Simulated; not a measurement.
**C4H7N: one molecule under many settings**

How do the results and run time of C4H7N respond when the settings are drawn wide?

Computed with an electronic-structure code, Gaussian basis. Level: the settings change from run to run.

**1. The molecule**

The structure was relaxed beforehand with PBE0-D4 in a triple-zeta def2 set.

12 atoms, charge 0, spin multiplicity 1.

Atoms are counted from 1 here; the program's logs count them from 0.

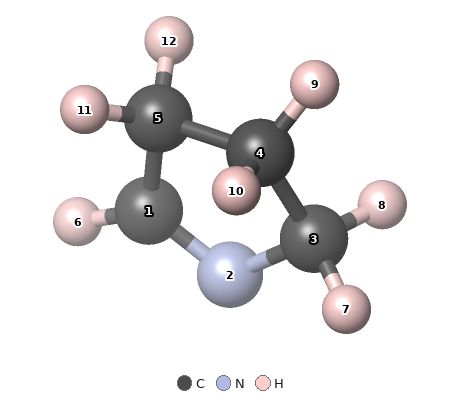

The structure; carbon dark grey, nitrogen light blue, hydrogen pink; atoms are numbered from 1 in the order of the file.

Coordinates:

```xyz
12

C    -0.70705   -0.07576    1.20016
N    -0.04216   -1.14131    1.05226
C     0.63996   -1.09029   -0.23846
C     0.51576    0.35314   -0.75473
C    -0.63581    0.92278    0.07964
H    -1.31649    0.07554    2.09006
H     1.67523   -1.41796   -0.12038
H     0.15564   -1.81488   -0.90298
H     0.33375    0.40565   -1.82836
H     1.43506    0.90613   -0.54986
H    -0.46469    1.94173    0.43510
H    -1.58918    0.93524   -0.46246
```

**2. revPBE/def2-SVP**

Options: multiplicity 3, atoms shaken by 0.15 Å, D3(BJ) dispersion, high accuracy, the search for lower states set to full.

The input, in.yaml:

```yaml
crystal:
  periodic: [false, false, false]
  atoms:
    - {symbol: C, position_ang: [-0.977658, -0.277190, 1.160599]}
    - {symbol: N, position_ang: [-0.022067, -1.195873, 1.246495]}
    - {symbol: C, position_ang: [0.884488, -1.127213, -0.130506]}
    - {symbol: C, position_ang: [0.461396, 0.407055, -0.784020]}
    - {symbol: C, position_ang: [-0.536927, 1.179667, -0.058818]}
    - {symbol: H, position_ang: [-1.339148, -0.272113, 2.117568]}
    - {symbol: H, position_ang: [1.668110, -1.376981, -0.138919]}
    - {symbol: H, position_ang: [0.188857, -1.911617, -0.949296]}
    - {symbol: H, position_ang: [0.285155, 0.357148, -1.986086]}
    - {symbol: H, position_ang: [1.489352, 0.721552, -0.634949]}
    - {symbol: H, position_ang: [-0.446550, 1.935682, 0.772112]}
    - {symbol: H, position_ang: [-1.560106, 0.886744, -0.401806]}
basis:
  gaussian: {orbitals: def2-SVP}
magnetization: {spin_polarized: true, initial_magnetization: 2}
hamiltonian: {xc: {name: revPBE}, dispersion: d3bj}
accuracy: high
scf: {lower_state_search: full}
output: {forces: true}
```

Command:

```bash
> dft run in.yaml --threads 4 --pin off --events-out ev --progress --plain --max-ram 10444MiB
```

What it wrote, cut to the lines that bear on the results:

```text
Functional definition: revPBE
  name "revPBE"
  cite "Zhang & Yang, Phys. Rev. Lett. 80, 890 (1998) doi:10.1103/PhysRevLett.80.890"
  cite "Perdew, Burke & Ernzerhof, Phys. Rev. Lett. 77, 3865 (1996) doi:10.1103/PhysRevLett.77.3865"
[...]
2648 factors; integrals over basis functions are off by at most 3.5e-9 eV
[...]
mean field -5735.77679203 eV, -210.7859092578 hartree, gradient 6.9e-8 eV, S^2 2.009048; 12 other end points of the search recorded, 0 dependent functions left out
[...]
reference -5735.77679636 eV, -210.7859094172 hartree; 20, 18 occupied and 85, 87 virtual orbitals, 2648 factors
Total energy: -5736.41850995 eV, -210.8094919565 hartree
Atom 0 at    -0.977658    -0.277190     1.160599 Å, force     0.469016    -3.522050    -1.377475 eV/Å
Atom 1 at    -0.022067    -1.195873     1.246495 Å, force     3.081585     2.947184    -3.680846 eV/Å
Atom 2 at     0.884488    -1.127213    -0.130506 Å, force   -28.025352     4.751118    -2.181153 eV/Å
Atom 3 at     0.461396     0.407055    -0.784020 Å, force     3.310071    -2.175474    -1.992852 eV/Å
Atom 4 at    -0.536927     1.179667    -0.058818 Å, force    -1.545442    -0.933934     1.850508 eV/Å
Atom 5 at    -1.339148    -0.272113     2.117568 Å, force    -2.387568     1.396372     3.484588 eV/Å
Atom 6 at     1.668110    -1.376981    -0.138919 Å, force    21.473960    -6.427273     0.576911 eV/Å
Atom 7 at     0.188857    -1.911617    -0.949296 Å, force     2.208276     1.694728     2.039514 eV/Å
Atom 8 at     0.285155     0.357148    -1.986086 Å, force     0.245692    -0.046312     2.605740 eV/Å
Atom 9 at     1.489352     0.721552    -0.634949 Å, force     0.621018     1.480366    -0.371415 eV/Å
Atom 10 at    -0.446550     1.935682     0.772112 Å, force     0.338868    -0.142711    -1.118731 eV/Å
Atom 11 at    -1.560106     0.886744    -0.401806 Å, force     0.209876     0.977986     0.165210 eV/Å
Dipole moment:     0.155059     0.275535    -0.222824 e Å
```

It took 15 s on 4 threads of Arm Neoverse V2, shared host; peak memory 0.43 GiB.

Largest force 28.509 eV/Å, dipole 1.86 D, ⟨S²⟩ 2.009.

**3. rPW86-PBE/def2-mTZVP**

This run has a grid of angular degree 47, high accuracy.

The input, in.yaml:

```yaml
crystal:
  periodic: [false, false, false]
  atoms:
    - {symbol: C, position_ang: [-0.707050, -0.075761, 1.200158]}
    - {symbol: N, position_ang: [-0.042159, -1.141312, 1.052257]}
    - {symbol: C, position_ang: [0.639955, -1.090293, -0.238460]}
    - {symbol: C, position_ang: [0.515758, 0.353143, -0.754732]}
    - {symbol: C, position_ang: [-0.635806, 0.922780, 0.079640]}
    - {symbol: H, position_ang: [-1.316492, 0.075536, 2.090059]}
    - {symbol: H, position_ang: [1.675232, -1.417956, -0.120379]}
    - {symbol: H, position_ang: [0.155644, -1.814883, -0.902976]}
    - {symbol: H, position_ang: [0.333750, 0.405648, -1.828357]}
    - {symbol: H, position_ang: [1.435056, 0.906133, -0.549859]}
    - {symbol: H, position_ang: [-0.464692, 1.941733, 0.435095]}
    - {symbol: H, position_ang: [-1.589177, 0.935235, -0.462456]}
basis:
  gaussian: {orbitals: def2-mTZVP, final_grid: {core_spheres: 20, valence_spheres: 16, degree: 47}}
hamiltonian: {xc: {name: rPW86-PBE}}
accuracy: high
```

The command is unchanged.

What it wrote:

```text
Functional definition: rPW86-PBE
  name "rPW86-PBE"
  cite "Murray, Lee & Langreth, J. Chem. Theory Comput. 5, 2754 (2009) doi:10.1021/ct900365q"
  cite "Perdew, Burke & Ernzerhof, Phys. Rev. Lett. 77, 3865 (1996) doi:10.1103/PhysRevLett.77.3865"
  parent pbe
  exchange = rpw86_x
  correlation = pbe_c
2534 factors; integrals over basis functions are off by at most 3.4e-9 eV
mean field evaluation 1: about -5751.4296 eV, gradient 7.9e1 eV
mean field evaluation 2: about -5717.5725 eV, gradient 1.4e2 eV
mean field evaluation 4: about -5765.0316 eV, gradient 2.4e1 eV
mean field evaluation 8: about -5766.2031 eV, gradient 2.6e-1 eV
mean field evaluation 16: about -5766.2033 eV, gradient 1.3e-5 eV
mean field -5766.20329916 eV, -211.9040627710 hartree, gradient 4.9e-8 eV, S^2 0.000000; 0 other end points of the search recorded, 0 dependent functions left out
reference -5766.20331273 eV, -211.9040632698 hartree; 19, 19 occupied and 97, 97 virtual orbitals, 2534 factors
Total energy: -5766.20331273 eV, -211.9040632698 hartree
```

It took 2.5 s on 4 threads of Arm Neoverse V2, shared host; peak memory 0.35 GiB.

**4. RPBE/def2-SVP**

This run has atoms shaken by 0.15 Å, D3(BJ) dispersion.

The input, in.yaml:

```yaml
crystal:
  periodic: [false, false, false]
  atoms:
    - {symbol: C, position_ang: [-0.511266, 0.203507, 1.339982]}
    - {symbol: N, position_ang: [0.040474, -1.330921, 1.210821]}
    - {symbol: C, position_ang: [0.369480, -1.159954, -0.196134]}
    - {symbol: C, position_ang: [0.538449, 0.425452, -0.791437]}
    - {symbol: C, position_ang: [-0.696131, 0.674511, 0.242167]}
    - {symbol: H, position_ang: [-1.312951, 0.143527, 2.150097]}
    - {symbol: H, position_ang: [1.412545, -1.462791, -0.284717]}
    - {symbol: H, position_ang: [0.257628, -1.433324, -0.804633]}
    - {symbol: H, position_ang: [0.467968, 0.556555, -2.024034]}
    - {symbol: H, position_ang: [1.401163, 1.250997, -0.504007]}
    - {symbol: H, position_ang: [-0.388798, 1.746957, 0.546124]}
    - {symbol: H, position_ang: [-1.404537, 1.085237, -0.605931]}
basis:
  gaussian: {orbitals: def2-SVP}
hamiltonian: {xc: {name: RPBE}, dispersion: d3bj}
```

The command is unchanged.

What it wrote:

```text
Functional definition: RPBE
  name "RPBE"
  cite "Hammer, Hansen & Nørskov, Phys. Rev. B 59, 7413 (1999) doi:10.1103/PhysRevB.59.7413"
  cite "Perdew, Burke & Ernzerhof, Phys. Rev. Lett. 77, 3865 (1996) doi:10.1103/PhysRevLett.77.3865"
  parameter kappa = 0.804
  parameter beta = 0.06672455060314922
  exchange = rpbe_x(kappa = kappa, mu = beta*pi^2/3)
  correlation = pbe_c(beta = beta)
1210 factors; their error is unknown
mean field evaluation 1: about -5719.0296 eV, gradient 6.9e1 eV
mean field evaluation 2: about -5686.2671 eV, gradient 1.2e2 eV
mean field evaluation 4: about -5729.4128 eV, gradient 3.0e1 eV
mean field evaluation 8: about -5731.6246 eV, gradient 2.5e-1 eV
mean field evaluation 16: about -5731.5485 eV, gradient 7.0e-4 eV
mean field -5731.54852313 eV, -210.6305232420 hartree, gradient 2.5e-5 eV, S^2 0.000000; 0 other end points of the search recorded, 0 dependent functions left out
reference -5731.54855253 eV, -210.6305243222 hartree; 19, 19 occupied and 86, 86 virtual orbitals, 1210 factors
Total energy: -5732.78642002 eV, -210.6760151135 hartree
```

Wall time 0.75 s (4 threads of Arm Neoverse V2, shared host).

**5. B97/def2-mTZVPP**

Options: charge +1, multiplicity 2, restricted open-shell orbitals, density fitting with def2-universal-jkfit.

The input, in.yaml:

```yaml
crystal:
  periodic: [false, false, false]
  atoms:
    - {symbol: C, position_ang: [-0.707050, -0.075761, 1.200158]}
    - {symbol: N, position_ang: [-0.042159, -1.141312, 1.052257]}
    - {symbol: C, position_ang: [0.639955, -1.090293, -0.238460]}
    - {symbol: C, position_ang: [0.515758, 0.353143, -0.754732]}
    - {symbol: C, position_ang: [-0.635806, 0.922780, 0.079640]}
    - {symbol: H, position_ang: [-1.316492, 0.075536, 2.090059]}
    - {symbol: H, position_ang: [1.675232, -1.417956, -0.120379]}
    - {symbol: H, position_ang: [0.155644, -1.814883, -0.902976]}
    - {symbol: H, position_ang: [0.333750, 0.405648, -1.828357]}
    - {symbol: H, position_ang: [1.435056, 0.906133, -0.549859]}
    - {symbol: H, position_ang: [-0.464692, 1.941733, 0.435095]}
    - {symbol: H, position_ang: [-1.589177, 0.935235, -0.462456]}
basis:
  gaussian: {orbitals: def2-mTZVPP, fitting: {mean_field: def2-universal-jkfit}}
total_charge: 1
magnetization: {spin_polarized: false, initial_magnetization: 1}
hamiltonian: {xc: {name: B97}}
output: {forces: true}
```

The command is unchanged.

What it wrote, cut to the lines that bear on the results:

```text
Functional definition: B97
  name "B97"
  cite "Becke, J. Chem. Phys. 107, 8554 (1997) doi:10.1063/1.475007"
[...]
      + integral(e_c_pw_opposite_spin*poly(b97_u_opposite, cos0, cos1, cos2))
503 factors; integrals over basis functions are off by at most 4.0e-1 eV
[...]
mean field -5741.99508590 eV, -211.0144273426 hartree, gradient 5.3e-6 eV, S^2 0.750000; 3 other end points of the search recorded, 0 dependent functions left out
[...]
reference -5741.99510633 eV, -211.0144280937 hartree; 19, 18 occupied and 116, 117 virtual orbitals, 503 factors
Total energy: -5741.99510633 eV, -211.0144280937 hartree
Atom 0 at    -0.707050    -0.075761     1.200158 Å, force    -1.434940    -0.555801     2.541755 eV/Å
Atom 1 at    -0.042159    -1.141312     1.052257 Å, force    -0.332151     3.489921    -1.911460 eV/Å
Atom 2 at     0.639955    -1.090293    -0.238460 Å, force     1.719395    -3.041812    -1.319287 eV/Å
Atom 3 at     0.515758     0.353143    -0.754732 Å, force     0.249945     0.558686     0.191168 eV/Å
Atom 4 at    -0.635806     0.922780     0.079640 Å, force     0.124712     0.117944    -0.070718 eV/Å
Atom 5 at    -1.316492     0.075536     2.090059 Å, force    -0.175331     0.044517     0.126068 eV/Å
Atom 6 at     1.675232    -1.417956    -0.120379 Å, force     0.058132     0.033172    -0.011204 eV/Å
Atom 7 at     0.155644    -1.814883    -0.902976 Å, force    -0.018949    -0.018600    -0.001640 eV/Å
Atom 8 at     0.333750     0.405648    -1.828357 Å, force    -0.013460    -0.298133    -0.039405 eV/Å
Atom 9 at     1.435056     0.906133    -0.549859 Å, force     0.102742    -0.127368     0.064280 eV/Å
Atom 10 at    -0.464692     1.941733     0.435095 Å, force    -0.047458    -0.011457     0.218381 eV/Å
Atom 11 at    -1.589177     0.935235    -0.462456 Å, force    -0.232638    -0.191069     0.212062 eV/Å
Dipole moment:    -0.159801     0.092282     0.093054 e Å
```

It took 7 s on 4 threads of Arm Neoverse V2, shared host; peak memory 0.3 GiB.

Largest force 3.993 eV/Å.

[end of part 1 of 2]
